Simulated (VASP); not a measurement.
# Where the states of LaBi lie

LaBi, cubic, space group Fm3̄m (No. 225), a = 6.655 Å. Computed with r²SCAN in VASP (9 × 9 × 9 k-points). The cell was relaxed with r²SCAN. Zero is the Fermi level.

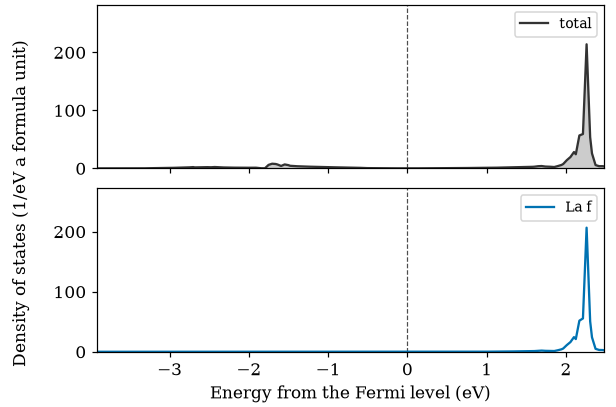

The density of states at the Fermi level is 0.030 per eV and formula unit. That is little: over the 2 eV below, the mean is 2.1, so the Fermi level sits in a dip. From about −3.3 eV up to zero the filled states follow one another without a break and hold 6 electrons a formula unit. The run's other 20 electrons a formula unit lie deeper. The curves by orbital count only what lies inside spheres round the atoms. The run leaves out spin–orbit coupling, which for Bi splits and shifts bands noticeably. r²SCAN puts the empty La 4f states 2 to 3 eV too low.

Measured cost: 1.9 min on 2 MPI ranks of AMD EPYC 7R43 (Zen 3), shared host (VASP, SCF and DOS, r2SCAN, LaBi, 2 atoms, k-mesh 9×9×9, cutoff 400 eV).
